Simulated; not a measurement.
## Bi: single-point calculation

The run: single-point calculation of Bi (C2/m, 2 atoms in the cell). Method and program: DFT PBEsol, scalar-relativistic, plane waves, PAW, no spin polarisation.

The structure derives from an entry of the Crystallography Open Database. It belongs to a series of runs on one base structure; here: the database's cell and atoms. Figures and captions count atoms from 1; the log counts them from 0 in places.

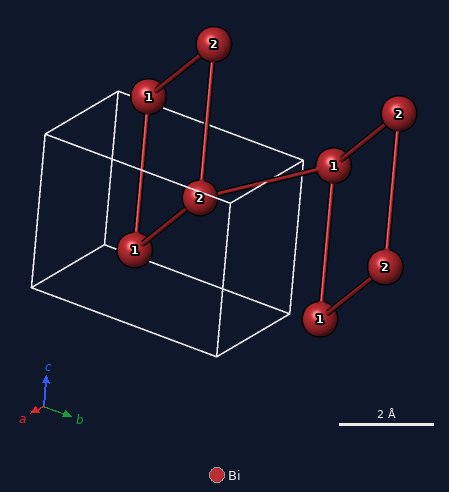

Fig. 1: The input geometry (ball-and-stick view of the cell of the calculation, repeated 1 × 2 × 2, seen slightly off an axis; atoms are numbered from 1 in the order of the input). An atom can appear more than once, as a periodic image. Near neighbours in the periodic cell (some may lie outside the picture): Bi has 6 Bi at 3.15 to 3.31 Å.

The input:
```yaml
crystal:
  lattice:
    - [3.33628, -3.0554, 0.0]
    - [3.33628, 3.0554, 0.0]
    - [-1.15098, 0.0, 3.09291]
  atoms:
    - { symbol: Bi, position: [0.2518, 0.2518, 0.149] }
    - { symbol: Bi, position: [0.7482, 0.7482, 0.851] }
basis:
  ecutwfc: 420
kpoints:
  mp_grid: { grid: [10, 10, 14] }
hamiltonian:
  xc: pbesol
scf:
  occupations: { method: gaussian, width: 0.1 }
output:
  forces: true
  stress: true
  eigenvalues: true
  populations: true
```

Run as:
```bash
dft run input.yaml --threads 1 --pin off --max-ram 2560MiB --backend cpu --events-out ev --progress --plain --runs-dir out
```

What the program printed:
```
Engine: dft, aarch64-unknown-linux-gnu
Pseudopotentials: kind: paw
Pseudopotential: Bi, paw, valence charge 15, recommended cutoff 420 eV (normal), Bi.paw
Functional definition: PBEsol
  exchange = pbesol_x
  correlation = pbesol_c
Crystal: 2 atoms, lattice volume = 63.056 Å³
Basis set: ecut = 420 eV, 1255 PW (Γ), exchange–correlation on 64×64×48 points (8 copies of the dense FFT grid, shifted against one another)
Bands: 19, of which v1, the nominal top of the filled ones, is band 15 counted from 1 (14 counted from 0)
Symmetry: 4 space group operations
Space group: C2/m (ITA 12), of the structure as read, at distance tolerance 4.0e-5 Å
k-points: 392 of 1400
Non-local potential: Bi, projectors of the file, l = 0: 2, l = 1: 2, l = 2: 2, l = 3: 2
PAW form: soft (Blöchl's): semilocal exchange-correlation on the pseudo side does not see the compensation charge
PAW frozen core: Bi, regenerated for the run's functional, and the local potential with it (the file was generated under x = pbe(κ = 0.804, μ = 0.2195149727645171), c = pbe(β = 0.06672455060314922))
PAW one-centre angular grid: Bi, 590 points (default); XC on 64 Gauss nodes
Initial density: superposition of atomic densities (neutral atoms: chi_scale 0, normalization atom), corrected by the library's trained network
Initial wavefunctions: pseudopotential atomic-orbital guess
Functional: x = pbesol(κ = 0.804, μ = 0.12345679012345678), c = pbesol(β = 0.046)
SCF iter   1: F=—  HF=-24483.950983 eV  |F-HF|=—  |Δ(HF+E_count)|=         —  Δρ=1.75e-3  dr2=1.99e-3  ethr=1.77e-3  ⟨swp⟩=5.8  Hψ=34590  notcnv=0
preconditioner: auto → Kerker (q_TF=auto, 2.411 Å⁻¹)  [metal: Δε(μ)=0.004 eV  Ē_g=20.503 eV  σ=0.100 eV  W_gap=0.02  n_scr=16 (ndim 8)  ℏωp=25.6 eV  f_vac=0.000  D(μ)=0.98/eV (n_scr^D=4)]
SCF iter   2: F=—  HF=-24483.949480 eV  |F-HF|=—  |Δ(HF+E_count)|=   1.50e-3  Δρ=1.15e-3  dr2=9.30e-4  ethr=6.62e-6  ⟨swp⟩=2.7  Hψ=16698  notcnv=0
SCF iter   3: F=—  HF=-24483.949234 eV  |F-HF|=—  |Δ(HF+E_count)|=   2.45e-4  Δρ=5.07e-4  dr2=1.07e-4  ethr=3.10e-6  ⟨swp⟩=2.0  Hψ=13255  notcnv=0
SCF iter   4: F=—  HF=-24483.949185 eV  |F-HF|=—  |Δ(HF+E_count)|=   4.93e-5  Δρ=1.52e-4  dr2=1.53e-5  ethr=3.56e-7  ⟨swp⟩=2.0  Hψ=13015  notcnv=0
SCF iter   5: F=—  HF=-24483.949169 eV  |F-HF|=—  |Δ(HF+E_count)|=   1.57e-5  Δρ=2.75e-5  dr2=6.73e-7  ethr=5.11e-8  ⟨swp⟩=3.0  Hψ=13941  notcnv=0
SCF iter   6: F=-24483.949170 eV  HF=-24483.949170 eV  |F-HF|=4.32e-8  |Δ(HF+E_count)|=   6.16e-8  Δρ=1.10e-5  dr2=6.31e-8  ethr=3.33e-10  ⟨swp⟩=7.1  Hψ=39155  notcnv=0
SCF 1 converged in 6 iterations: F = -24483.949170 eV  dr2 = 6.31e-8
  greatest PAW one-centre occupation: 0.988 electrons in one spin orbital (limit 2), on the Bi atom at site 1 (counted from 0), in its partial waves of l = 2
```

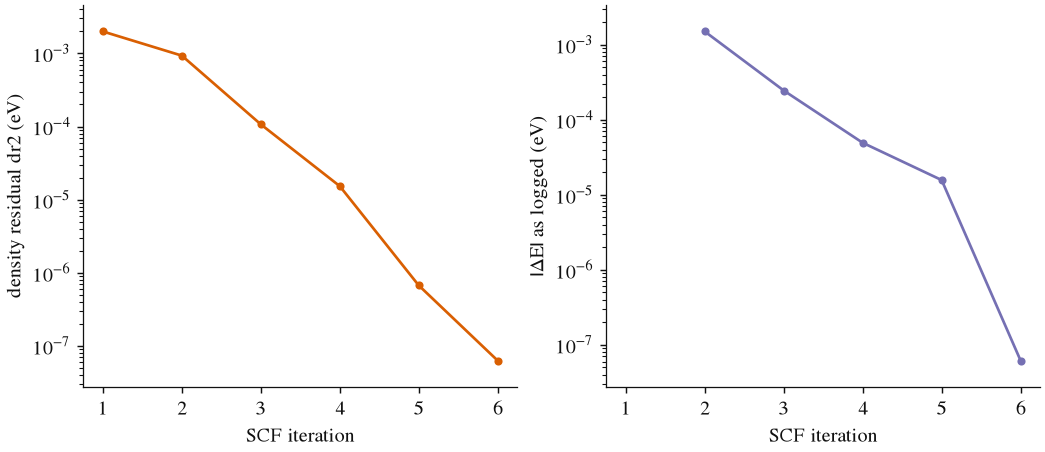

Fig. 2: Convergence of the self-consistent field: density residual dr2 and size of the energy change against the SCF iteration. The residual falls at every step.

```
SCF converged after 6 iterations
Free energy (F): -24483.949170 eV
Harris-Foulkes:  -24483.949170 eV  (|F-HF|=4.32e-8)
Internal energy: -24483.944186 eV  (E = F + TS)
E sigma→0 (E₀):  -24483.946678 eV
Entropy (-TS):   -0.004984 eV (-2.492 meV/atom)
Fermi energy:    11.271593 eV
--- Per-component energies (eV) ---
  E_band       = -174.562844
  E_kinetic    = 606.251542
  E_local      = -2882.507159  (includes V_loc(G=0)·N_el)
  E_nonlocal   = 1123.384427
  E_hartree    = 920.838658
  E_xc         = -301.205747
  E_vxc        = -289.161441  (∫ρ·V_xc dr)
  E_paw        = -21018.852866  (= ΣΔE_a)
  E_vpaw       = -574.218587  (= ΣTr[D̂ρ^β])
  E_aug_tail   = -0.000923  (compensation charges beyond the density's cutoff)
  E_ewald      = -2932.031622
  E_core_change = 0.179504  (= ΣΔE_core)
  E_smearing   = -0.004984  (= −TS)
  E_closure    = -0.000000  (closes the sum)
  Σ components = -24483.949170   (vs F -24483.949170, Δ=0.00e0)
--- Forces (eV/Å), atoms counted from 1 ---
  atom   1  Bi    -0.04947034    -0.00000000    -0.03975667
  atom   2  Bi     0.04947034     0.00000000     0.03975667
  max |Σ_I F_I| component: 6.94e-18 eV/Å
--- Stress (GPa, compression-positive) ---
        1.862330       0.000000       0.158678
        0.000000       1.150051      -0.000000
        0.158678      -0.000000       0.755746
  P = ⅓ Tr σ = 1.2560 GPa (12.560 kbar)
--- Band table (eV; the first three rows and the last of 392) ---
  k-point 0: bands = ["-11.7064", "-11.6557", "-11.6125", "-11.5856", "-11.4797", "-11.4435", "-11.4266", "-11.4228", "-11.3729", "-11.2667", "-2.3026", "2.2812", "8.0239", "8.2242", "13.9245", "14.7772", "15.2631", "15.3933", "15.8349"]
  k-point 1: bands = ["-11.7032", "-11.6450", "-11.5986", "-11.5833", "-11.4832", "-11.4477", "-11.4316", "-11.4268", "-11.3739", "-11.2690", "-2.2265", "2.2994", "8.0763", "8.3424", "14.0211", "14.0760", "14.8352", "15.2653", "15.4505"]
  k-point 2: bands = ["-11.6942", "-11.6147", "-11.5767", "-11.5607", "-11.4927", "-11.4600", "-11.4455", "-11.4365", "-11.3771", "-11.2756", "-1.9999", "2.3525", "8.2309", "8.6836", "12.3663", "14.0495", "14.3057", "14.6622", "15.2161"]
  k-point 391: bands = ["-11.6031", "-11.5601", "-11.5359", "-11.5331", "-11.5211", "-11.4805", "-11.4328", "-11.4255", "-11.3387", "-11.3244", "1.0328", "1.9762", "7.1479", "8.1990", "8.7618", "10.6263", "12.0941", "12.7677", "17.9740"]
--- Löwdin populations: 2 sites ---
  site symbol       q [e]
     0     Bi     14.9616
     1     Bi     14.9616
  spilling = 0.002559 (of n_electrons = 30.000000)
```

File populations.tsv:
```
# site	symbol	l	j	q
# orbitals = lowdin
# n_electrons = 30.000000
# spilling = 0.002559
0	Bi	0_6S	-	1.907267
0	Bi	1_6P	-	3.057632
0	Bi	2_5D	-	9.996721
1	Bi	0_6S	-	1.907267
1	Bi	1_6P	-	3.057632
1	Bi	2_5D	-	9.996721
```

Results in brief:

- outcome: converged
- space group (tolerance 0.01 Å): C2/m (12)
- electrons treated: 30
- free energy: −24483.9492 eV
- Fermi energy: 11.272 eV
- gap on the k-point mesh: none (metallic)
- pressure: 1.26 GPa
- largest force (length of the vector): 0.063 eV/Å
- hardware: 1 thread of Arm Neoverse V2, 24 GiB of memory available, shared host
- wall time: 23 s
- peak memory: 0.58 GiB

Notes:

Spin–orbit coupling is left out, which matters for Bi.
